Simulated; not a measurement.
# Run report: CuO, single-point calculation

- system: CuO (4 atoms in the cell)
- method: DFT r2SCAN, scalar-relativistic, plane waves, PAW, no spin polarisation

The structure derives from a Materials Project entry. It belongs to a series of runs on one base structure; here: functional: r2SCAN. Figures and captions count atoms from 1; the log counts them from 0 in places.

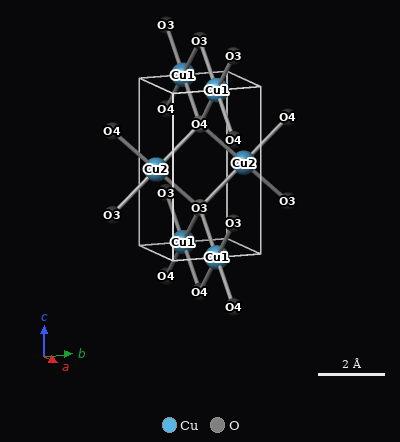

Fig. 1: The input geometry (ball-and-stick view of the cell of the calculation, seen slightly off an axis; neighbours outside the cell are drawn fainter; atoms are numbered from 1 in the order of the input). An atom can appear more than once, as a periodic image. Near neighbours in the periodic cell (some may lie outside the picture): Cu has 4 O at 1.95 Å; O has 4 Cu at 1.95 Å.

**Summary**

| quantity | value |
| --- | --- |
| outcome | converged |
| space group (tolerance 0.01 Å) | Cccm (66) |
| electrons treated | 50 |
| free energy | −14397.2654 eV |
| Fermi energy | 10.729 eV |
| gap on the k-point mesh | none (metallic) |
| pressure | −4.89 GPa |
| largest force (length of the vector) | under 0.001 eV/Å |
| hardware | 1 thread of Arm Neoverse V2, 24 GiB of memory available, shared host |
| wall time | 39 s |
| peak memory | 0.67 GiB |

**Remarks**

The run has no spin polarisation, so a magnetic state may lie lower.

**The input**
```yaml
crystal:
  lattice:
    - [1.990968, -2.15355, 0.0]
    - [1.990968, 2.15355, 0.0]
    - [0.0, 0.0, 5.155928]
  atoms:
    - { symbol: Cu, position: [0.0, 0.5, 0.0] }
    - { symbol: Cu, position: [0.5, 0.0, 0.5] }
    - { symbol: O, position: [0.5, 0.5, 0.25] }
    - { symbol: O, position: [0.5, 0.5, 0.75] }
basis:
  ecutwfc: 500
kpoints:
  mp_grid: { grid: [14, 14, 8] }
hamiltonian:
  xc: r2scan
scf:
  occupations: { method: gaussian, width: 0.1 }
output:
  forces: true
  stress: true
  eigenvalues: true
```

Launched with:
```bash
dft run input.yaml --threads 1 --pin off --max-ram 2560MiB --backend cpu --events-out ev --progress --plain --runs-dir out
```

**What the program printed**
```
Engine: dft, aarch64-unknown-linux-gnu
Pseudopotentials: kind: paw
Pseudopotential: Cu, paw, valence charge 19, recommended cutoff 500 eV (meta_gga), Cu.paw
Pseudopotential: O, paw, valence charge 6, recommended cutoff 500 eV (meta_gga), O.paw
Functional definition: r2SCAN
  parameter k0 = 0.174
  parameter k1 = 0.065
  parameter a1 = 4.9479
  exchange = r2scan_x(k0 = k0, k1 = k1, a1 = a1)
  correlation = r2scan_c
Crystal: 4 atoms, lattice volume = 44.214 Å³
Basis set: ecut = 500 eV, 1151 PW (Γ), exchange–correlation on 96×96×160 points (64 copies of the dense FFT grid, shifted against one another)
Bands: 30, of which v1, the nominal top of the filled ones, is band 25 counted from 1 (24 counted from 0)
Symmetry: 8 space group operations
Space group: Cccm (ITA 66), of the structure as read, at distance tolerance 3.5e-5 Å
k-points: 285 of 1568
Non-local potential: Cu, projectors of the file, l = 0: 3, l = 1: 2, l = 2: 3, l = 3: 1
Non-local potential: O, projectors of the file, l = 0: 2, l = 1: 2, l = 2: 1
PAW form: soft (Blöchl's): semilocal exchange-correlation on the pseudo side does not see the compensation charge
PAW frozen core: Cu, regenerated for the run's functional (the file was generated under x = pbe(κ = 0.804, μ = 0.2195149727645171), c = pbe(β = 0.06672455060314922))
PAW frozen core: O, regenerated for the run's functional (the file was generated under x = pbe(κ = 0.804, μ = 0.2195149727645171), c = pbe(β = 0.06672455060314922))
PAW one-centre angular grid: Cu, 590 points (default); XC on 160 Gauss nodes
PAW one-centre angular grid: O, 302 points (default); XC on 160 Gauss nodes
Initial density: superposition of atomic densities (neutral atoms: chi_scale 0, normalization atom), corrected by the library's trained network
Initial wavefunctions: pseudopotential atomic-orbital guess
Functional: x = r2scan, c = r2scan; τ floored in thin density (d = 2e-4 eV/Å³)
SCF iter   1: F=—  HF=-14397.260289 eV  |F-HF|=—  |Δ(HF+E_count)|=         —  Δρ=2.52e-2  dr2=1.46e-1  dr2_τ=7.52e-2  ethr=1.77e-3  ⟨swp⟩=5.0  Hψ=29724  notcnv=0
preconditioner: auto → LDOS  [metal: Δε(μ)=0.004 eV  Ē_g=11.867 eV  σ=0.100 eV  W_gap=0.02  n_scr=16 (ndim 8)  ℏωp=32.6 eV  f_vac=0.044  D(μ)=2.54/eV (n_scr^D=24)  β→1.0]
SCF iter   2: F=—  HF=-14397.303955 eV  |F-HF|=—  |Δ(HF+E_count)|=   4.37e-2  Δρ=1.93e-2  dr2=9.04e-2  dr2_τ=3.08e-3  ethr=2.92e-4  ⟨swp⟩=2.1  Hψ=18725  notcnv=0  defer=116
SCF iter   3: F=—  HF=-14397.270388 eV  |F-HF|=—  |Δ(HF+E_count)|=   3.36e-2  Δρ=9.35e-3  dr2=2.51e-2  dr2_τ=2.66e-4  ethr=1.81e-4  ⟨swp⟩=2.0  Hψ=16302  notcnv=0  defer=116
SCF iter   4: F=—  HF=-14397.267254 eV  |F-HF|=—  |Δ(HF+E_count)|=   3.13e-3  Δρ=5.69e-3  dr2=9.57e-3  dr2_τ=1.46e-4  ethr=5.02e-5  ⟨swp⟩=1.0  Hψ=9866  notcnv=0  defer=112
SCF iter   5: F=—  HF=-14397.265449 eV  |F-HF|=—  |Δ(HF+E_count)|=   1.80e-3  Δρ=1.13e-3  dr2=3.72e-4  dr2_τ=7.10e-6  ethr=1.91e-5  ⟨swp⟩=2.1  Hψ=10338  notcnv=0  defer=112
SCF iter   6: F=—  HF=-14397.265392 eV  |F-HF|=—  |Δ(HF+E_count)|=   5.74e-5  Δρ=1.31e-4  dr2=4.68e-6  dr2_τ=1.23e-7  ethr=7.43e-7  ⟨swp⟩=2.0  Hψ=11239  notcnv=0  defer=110
SCF iter   7: F=—  HF=-14397.265388 eV  |F-HF|=—  |Δ(HF+E_count)|=   3.33e-6  Δρ=8.25e-6  dr2=1.53e-8  dr2_τ=1.29e-9  ethr=2.00e-10  ⟨swp⟩=5.1  Hψ=38886  notcnv=0
SCF iter   8: F=-14397.265388 eV  HF=-14397.265388 eV  |F-HF|=1.46e-11  |Δ(HF+E_count)|=   1.62e-8  Δρ=5.93e-7  dr2=7.40e-11  dr2_τ=1.21e-11  ethr=3.07e-11  ⟨swp⟩=2.0  Hψ=25128  notcnv=0
SCF 1 converged in 8 iterations: F = -14397.265388 eV  dr2 = 7.40e-11
  greatest PAW one-centre occupation: 1.000 electrons in one spin orbital (limit 2), on the Cu atom at site 1 (counted from 0), in its partial waves of l = 0
SCF converged after 8 iterations
Free energy (F): -14397.265388 eV
Harris-Foulkes:  -14397.265388 eV  (|F-HF|=1.46e-11)
Internal energy: -14397.252560 eV  (E = F + TS)
E sigma→0 (E₀):  -14397.258974 eV
Entropy (-TS):   -0.012828 eV (-3.207 meV/atom)
Fermi energy:    10.728715 eV
--- Per-component energies (eV) ---
  E_band       = -989.454185
  E_kinetic    = 942.359631
  E_local      = -10160.468093  (includes V_loc(G=0)·N_el)
  E_nonlocal   = 885.970985
  E_hartree    = 4406.956178
  E_xc         = -310.971357
  E_vxc        = -454.710883  (∫ρ·V_xc dr)
  E_paw        = -3671.532412  (= ΣΔE_a)
  E_vpaw       = -1046.991312  (= ΣTr[D̂ρ^β])
  E_aug_tail   = 0.002420  (compensation charges beyond the density's cutoff)
  E_vtau       = 30.470244  (kinetic-family band-sum trace: ∫τ·v_τ [+ j·A + Jᵃ·Aᵃ] dr)
  E_ewald      = -6488.903815
  E_core_change = -0.666098  (= ΣΔE_core)
  E_smearing   = -0.012828  (= −TS)
  E_closure    = -0.000000  (closes the sum)
  Σ components = -14397.265388   (vs F -14397.265388, Δ=0.00e0)
--- Forces (eV/Å), atoms counted from 1 ---
  atom   1  Cu     0.00000000     0.00000000     0.00000000
  atom   2  Cu    -0.00000000     0.00000000     0.00000000
  atom   3  O      0.00000000    -0.00000000     0.00000000
  atom   4  O      0.00000000     0.00000000    -0.00000000
  max |Σ_I F_I| component: 3.79e-29 eV/Å
--- Stress (GPa, compression-positive) ---
       -3.985753      -0.000000       0.000000
       -0.000000      -5.302723      -0.000000
        0.000000      -0.000000      -5.383847
  P = ⅓ Tr σ = -4.8908 GPa (-48.908 kbar)
--- Band table (eV; the first three rows and the last of 285) ---
  k-point 0: bands = ["-105.9332", "-105.9329", "-61.8679", "-61.8676", "-61.8427", "-61.8369", "-61.5491", "-61.5487", "-10.2897", "-9.0196", "2.3292", "5.0002", "5.1595", "6.8487", "7.0146", "7.0356", "7.2694", "7.4831", "7.9930", "8.1118", "8.1341", "8.1796", "8.2074", "8.5808", "11.2821", "11.4830", "12.3646", "17.2251", "18.4174", "24.5541"]
  k-point 1: bands = ["-105.9332", "-105.9329", "-61.8678", "-61.8676", "-61.8425", "-61.8372", "-61.5490", "-61.5487", "-10.2488", "-9.0778", "2.4827", "5.0118", "5.1607", "6.8130", "6.9322", "6.9455", "7.2058", "7.2710", "8.0489", "8.1393", "8.2040", "8.2406", "8.3151", "8.5446", "11.2190", "11.4121", "12.5819", "16.6948", "19.0808", "24.6037"]
  k-point 2: bands = ["-105.9332", "-105.9330", "-61.8678", "-61.8676", "-61.8419", "-61.8378", "-61.5490", "-61.5488", "-10.1299", "-9.2380", "2.9244", "5.0436", "5.1609", "6.2820", "6.7737", "6.7751", "7.0530", "7.2705", "8.1012", "8.1486", "8.1946", "8.4487", "8.5266", "8.6067", "11.0572", "11.2227", "13.1126", "15.9184", "20.2367", "24.7557"]
  k-point 284: bands = ["-105.9320", "-105.9320", "-61.8786", "-61.8786", "-61.8377", "-61.8377", "-61.5575", "-61.5575", "-8.9732", "-8.9732", "4.5031", "4.5031", "4.8360", "4.8360", "5.0769", "5.0769", "7.6382", "7.6382", "8.1151", "8.1151", "8.6299", "8.6299", "9.1357", "9.1357", "10.2371", "10.2371", "15.0163", "15.0163", "21.3805", "21.3805"]
```
